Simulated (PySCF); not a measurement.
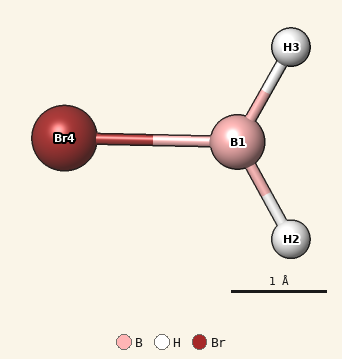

*The structure (ball-and-stick view, seen at a tilt; atoms are numbered from 1 in the order of the input).*

**Run report: BH$_{2}$Br, localise calculation**

- system: BH$_{2}$Br
- method: r2SCAN/cc-pV(T+d)Z, RKS, sfX2C (PySCF 2.14.0)

Some settings of this run were made unusual or wrong on purpose. The geometry comes from this level: GFN2-xTB.

Input (input.py)
```python
import numpy
from pyscf import gto, dft, lo

system = gto.Mole()
system.atom = [
    ('B', (0.091040, 0.150920, -0.000430)),
    ('H', (1.259830, 0.109070, 0.015270)),
    ('H', (-0.490130, 1.165750, -0.019120)),
    ('Br', (-0.860740, -1.425740, 0.004280)),
]
system.verbose = 4
system.max_memory = 1860
system.basis = 'cc-pv(t+d)z'
system.build()

mf = dft.RKS(system)
mf.xc = 'r2scan'
mf = mf.sfx2c1e()
mf = mf.density_fit(auxbasis='def2-universal-jkfit')
mf.grids.level = 0
mf.kernel()

e_final = mf.e_tot
print('E(%s) = %.9f' % ('R2SCAN', e_final))
occ = mf.mo_coeff[:, 10:system.nelec[0]]
loc = lo.cholesky_mos(occ)
r1 = numpy.einsum('xij,ip,jp->px', system.intor('int1e_r'), loc, loc)
spread = numpy.einsum('ij,ip,jp->p', system.intor('int1e_r2'), loc, loc) - (r1 ** 2).sum(1)
centres = r1 * 0.529177
print('orbital  centre (A)  spread (bohr^2)')
for i, (c, s) in enumerate(zip(centres, spread), 1):
    print('%3d %9.4f %9.4f %9.4f %9.4f' % (i, *c, s))
```

Run as:
```bash
OMP_NUM_THREADS=1 python input.py
```

The program's output
```
PySCF version 2.14.0

[INPUT] num. atoms = 4
[INPUT] num. electrons = 42
[INPUT] charge = 0
[INPUT] spin (= nelec alpha-beta = 2S) = 0
[INPUT] symmetry False subgroup None
[INPUT] Mole.unit = angstrom
[INPUT] Symbol           X                Y                Z      unit          X                Y                Z       unit  Magmom
[INPUT]  1 B      0.091040000000   0.150920000000  -0.000430000000 AA    0.172040666380   0.285197466719  -0.000812582234 Bohr   0.0
[INPUT]  2 H      1.259830000000   0.109070000000   0.015270000000 AA    2.380733663511   0.206112428406   0.028856117922 Bohr   0.0
[INPUT]  3 H     -0.490130000000   1.165750000000  -0.019120000000 AA   -0.926211465433   2.202948229712  -0.036131563502 Bohr   0.0
[INPUT]  4 Br    -0.860740000000  -1.425740000000   0.004280000000 AA   -1.626562864458  -2.694258124837   0.008088027813 Bohr   0.0

nuclear repulsion = 69.2166714893565
number of shells = 14
number of NR pGTOs = 185
number of NR cGTOs = 101
basis = cc-pv(t+d)z
ecp = {}

******** <class 'pyscf.df.df_jk.DFsfX2C1eRKS'> ********
method = DFsfX2C1eRKS
initial guess = minao
damping factor = 0
level_shift factor = 0
DIIS = <class 'pyscf.scf.diis.CDIIS'>
diis_start_cycle = 1
diis_space = 8
diis_damp = 0
SCF conv_tol = 1e-09
SCF conv_tol_grad = None
SCF max_cycles = 50
direct_scf = False
XC library pyscf.dft.libxc version 7.0.0
    S. Lehtola, C. Steigemann, M. J.T. Oliveira, and M. A.L. Marques.,  SoftwareX 7, 1–5 (2018)
XC functionals = r2scan
    J. W. Furness, A. D. Kaplan, J. Ning, J. P. Perdew, and J. Sun.,  J. Phys. Chem. Lett. 11, 8208-8215 (2020)
    J. W. Furness, A. D. Kaplan, J. Ning, J. P. Perdew, and J. Sun.,  J. Phys. Chem. Lett. 11, 9248-9248 (2020)
    J. W. Furness, A. D. Kaplan, J. Ning, J. P. Perdew, and J. Sun.,  J. Phys. Chem. Lett. 11, 8208-8215 (2020)
    J. W. Furness, A. D. Kaplan, J. Ning, J. P. Perdew, and J. Sun.,  J. Phys. Chem. Lett. 11, 9248-9248 (2020)
radial grids:
    Treutler-Ahlrichs [JCP 102, 346 (1995); DOI:10.1063/1.469408] (M4) radial grids

becke partition: Becke, JCP 88, 2547 (1988); DOI:10.1063/1.454033
pruning grids: <function nwchem_prune>
grids dens level: 0
symmetrized grids: False
atomic radii adjust function: <function treutler_atomic_radii_adjust>
small_rho_cutoff = 0

******** <class 'pyscf.x2c.sfx2c1e.SpinFreeX2CHelper'> ********
approx = 1e
xuncontract = 1
Set gradient conv threshold to 3.16228e-05
Initial guess from minao.
tot grids = 4776
init E= -2623.93892479455
  HOMO = -0.31051033187204  LUMO = -0.133933608099866  gap/eV = 4.80490
cycle= 1 E= -2624.93516737888  delta_E= -0.996  |g|= 0.127  |ddm|= 3.95
  HOMO = -0.246406650622831  LUMO = -0.0767088293466536  gap/eV = 4.61771
cycle= 2 E= -2624.93849253321  delta_E= -0.00333  |g|= 0.0853  |ddm|= 0.579
  HOMO = -0.263870187630401  LUMO = -0.093465746211379  gap/eV = 4.63694
cycle= 3 E= -2624.93995548606  delta_E= -0.00146  |g|= 0.0242  |ddm|= 0.151
  HOMO = -0.265011967024614  LUMO = -0.0918957841688162  gap/eV = 4.71073
cycle= 4 E= -2624.94006404412  delta_E= -0.000109  |g|= 0.0108  |ddm|= 0.0428
  HOMO = -0.264665959223976  LUMO = -0.09262318864244  gap/eV = 4.68152
cycle= 5 E= -2624.94009637635  delta_E= -3.23e-05  |g|= 0.00156  |ddm|= 0.0171
  HOMO = -0.264697379208398  LUMO = -0.0923756851498325  gap/eV = 4.68911
cycle= 6 E= -2624.94009715329  delta_E= -7.77e-07  |g|= 0.000324  |ddm|= 0.00358
  HOMO = -0.264670477335947  LUMO = -0.0923967135024473  gap/eV = 4.68781
cycle= 7 E= -2624.94009719152  delta_E= -3.82e-08  |g|= 3.76e-05  |ddm|= 0.00074
  HOMO = -0.264675084728536  LUMO = -0.0923973880716176  gap/eV = 4.68791
cycle= 8 E= -2624.94009719193  delta_E= -4.06e-10  |g|= 4.02e-06  |ddm|= 8.06e-05
  HOMO = -0.264675318976005  LUMO = -0.0923982894452884  gap/eV = 4.68790
Extra cycle  E= -2624.94009719192  delta_E= 2.73e-12  |g|= 4.94e-06  |ddm|= 2.09e-05
converged SCF energy = -2624.94009719192
E(R2SCAN) = -2624.940097192
orbital  centre (A)  spread (bohr^2)
  1   -0.8626   -1.4272    0.0043    0.4333
  2   -0.8603   -1.4267    0.0043    0.4366
  3   -0.8612   -1.4265    0.0043    0.4305
  4   -0.8617   -1.4257    0.0043    0.4299
  5   -0.8607   -1.4273    0.0043    0.4305
  6   -0.8843   -1.3184    0.0034    5.5189
  7   -0.7409   -1.2270    0.0040    5.9476
  8   -0.3356    0.8509   -0.0139    3.3821
  9    0.9303    0.1206    0.0107    2.9403
 10   -0.7031   -1.2971    0.0044    5.3496
 11   -0.7732   -1.2808    0.0038    3.4837
```

Outcome

| quantity | value |
| --- | --- |
| outcome | converged |
| total energy | −2624.940097 hartree |
| basis functions | 101 |
| HOMO | −7.20 eV |
| LUMO | −2.51 eV |
| dipole moment | 0.33 D |
| hardware | 1 thread of Arm Neoverse V1, 24 GiB of memory available, shared host |
| wall time | 3.6 s |
| peak memory | 0.14 GiB |

Some settings of this run were drawn to be unusual or wrong (tied set to false; grid set to 0). It converged; results that depend on the unusual settings are not reference values.
